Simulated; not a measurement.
**Run report: La⁺, atomic calculation**

La⁺ (Z = 57, 56 electrons) in the configuration [Xe] 5d2 (5d3/2: 2). Computed at this level: Dirac Kohn-Sham, PBE, spin-unpolarised, spherical densities, point nucleus (the in-house radial solver).

## Input
```
Z 57
configuration [Xe] 5d2
relativity Dirac
functional pbe,pbe
spin unpolarised
j_filling energy
nucleus point
c 137.035999084
```

Energies in input and log are in hartree, lengths in bohr.

## Log
```
1s1/2   1   2.0000       -1423.06019066
2s1/2   1   2.0000        -226.55262519
2p1/2   1   2.0000        -213.65939347
2p3/2   1   4.0000        -198.47684896
3s1/2   1   2.0000         -48.56108665
3p1/2   1   2.0000         -43.12788298
3p3/2   1   4.0000         -40.16883296
3d3/2   1   4.0000         -30.65705765
3d5/2   1   6.0000         -30.02406935
4s1/2   1   2.0000          -9.91264326
4p1/2   1   2.0000          -7.91372161
4p3/2   1   4.0000          -7.28430247
4d3/2   1   4.0000          -4.00838358
4d5/2   1   6.0000          -3.89910039
5s1/2   1   2.0000          -1.56409118
5p1/2   1   2.0000          -1.02642503
5p3/2   1   4.0000          -0.93596050
5d3/2   1   2.0000          -0.26539111
5d5/2   1   0.0000          -0.25837031
Etot -8497.293724811754
Ekin 9094.153881262097
Encl -20666.295625973347
Eh 3278.7058523859323
Exc -203.8578324864364
err 2.470416891164156e-10
it 14
```

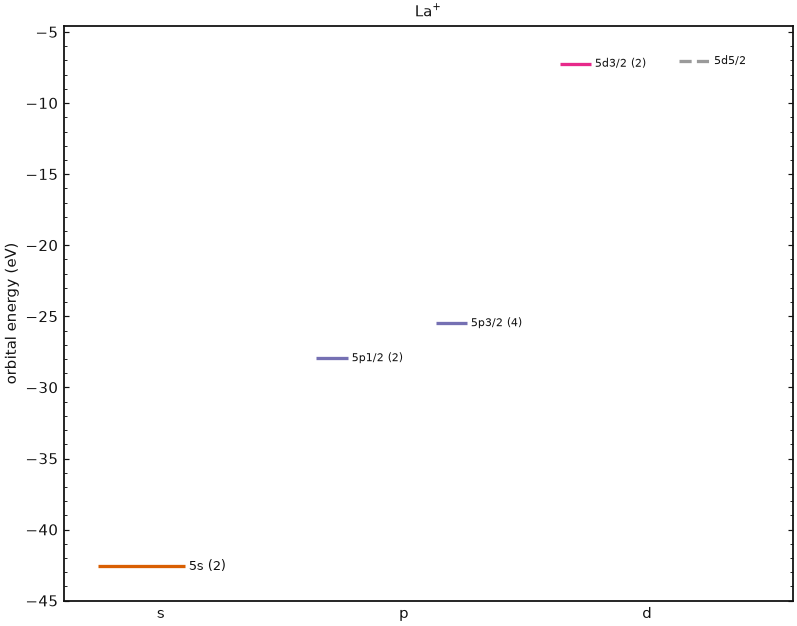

**Figure 1.** The outer levels are drawn by angular momentum (occupations in brackets, the lower j at the left of each column, empty levels dashed). The highest occupied level is 5d3/2 at −7.22 eV. From the top down the occupied levels run 5d3/2 (−7.22 eV), 5p3/2 (−25.5 eV), 5p1/2 (−27.9 eV), 5s (−42.6 eV). The lowest empty level drawn is 5d5/2 at −7.03 eV. Spin-orbit splittings: 5d 0.191 eV, 5p 2.46 eV. The measured ionisation energy (NIST) is 11.2 eV; minus the highest level, 7.22 eV, lies 35 % below it, as is usual for a semilocal functional, whose potential decays too fast.

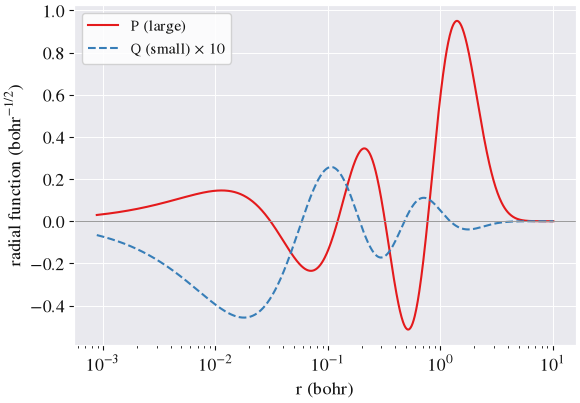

**Figure 2.** The large and small radial components of the 5s1/2 spinor. The spinor has κ = −1: the large component has l = 0 and 4 radial nodes (r = 0.0309, 0.122, 0.323 and 0.773 bohr), the small one has l = 1. The small component carries 0.020 % of the norm; ⟨r⟩ = 1.56 bohr and the eigenvalue is −42.6 eV.

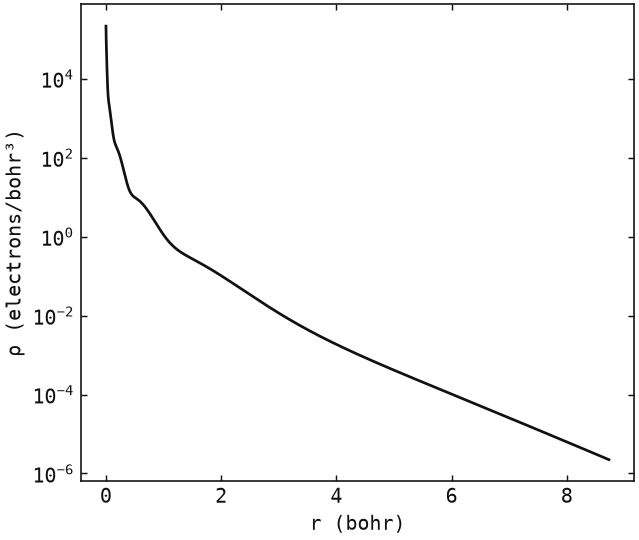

**Figure 3.** The electron density ρ(r) on a logarithmic scale. The density falls from 220000 electrons/bohr³ at the inner end (r = 0.00088 bohr) to 0.001 at r = 4.40 bohr, a common measure of the size of an atom or ion. The highest occupied orbital, 5d3/2 (⟨r⟩ = 2.87 bohr, −7.22 eV), is also the most diffuse and sets the fall-off far out: over the last part drawn ln ρ falls by 1.4 per bohr, against 2√(−2ε) = 1.5 for the pure exponential. The steps in the slope mark the shells; the radial density has its minima at 0.034, 0.14 and 0.45 bohr.

## Results in brief

| quantity | value |
| --- | --- |
| outcome | converged |
| total energy | −8497.2937 hartree |
| kinetic energy | 9094.1539 hartree |
| electron–nucleus energy | −20666.2956 hartree |
| Hartree energy | 3278.7059 hartree |
| exchange–correlation energy | −203.857832 hartree |
| radius at density 0.001 e/bohr³ | 4.40 bohr |
| SCF iterations | 14 |
| hardware | 1 CPU thread, shared host |

Time and hardware: the run behind this needed 0.14 s of wall time on one thread (processor not recorded).
